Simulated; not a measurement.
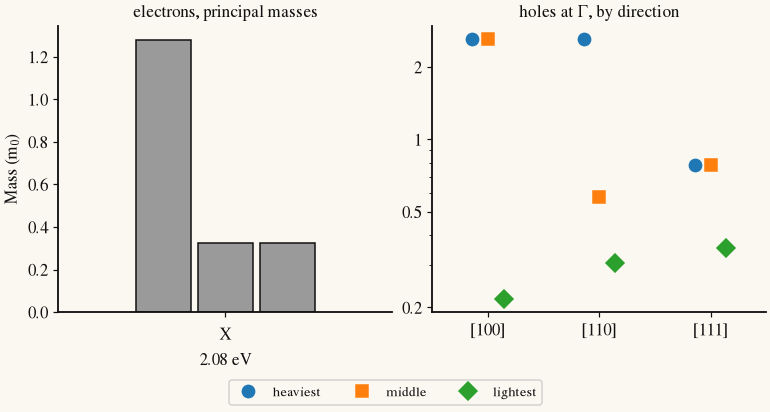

Effective masses at the band extrema of rocksalt BaS, space group Fm-3m, 2 atoms in the primitive cell (cubic a = 6.388 Å), in units of the free-electron mass, from finite differences of the levels. Left, the three principal masses of each conduction valley, with its energy above the valence top; right, the masses of the bands that meet at the valence top.

Level of theory: PBEsol, all-electron LAPW, no spin polarisation, no spin-orbit coupling, 6×6×6 k mesh, fixed occupations.

**What are the masses of the lowest valley?**

It lies at X, 2.08 eV above the valence top, with one mass of 1.28 and two of 0.325. Its 3 equivalent valleys give a density-of-states mass N^(2/3) (m1 m2 m3)^(1/3) = 1.07, and averaged over them a conductivity mass 3/(1/m1 + 1/m2 + 1/m3) = 0.433.

**How do the hole masses depend on direction?**

Along [100] 2.61, 2.61 and 0.217; along [110] 2.61, 0.578 and 0.306; along [111] 0.781, 0.781 and 0.355.

Not shown: another valence maximum at X, 0.108 eV under the top.

Spin-orbit coupling is left out, which matters for Ba. LDA, GGA and most meta-GGA functionals understate gaps. Without spin-orbit coupling the bands that meet at the top aren't the heavy and light holes of experiment. An understated gap makes light masses too light.

Run time: the run behind this (2 atoms in its input) took 7.1 s of wall time on one thread of Arm Neoverse V2, with a peak memory of 0.23 GiB. Launch command: `dft run input.yaml --threads 1 --pin off --max-ram 3072MiB --backend cpu --events-out ev --progress --plain --runs-dir out`. The host was shared with other jobs. The program was a development build.
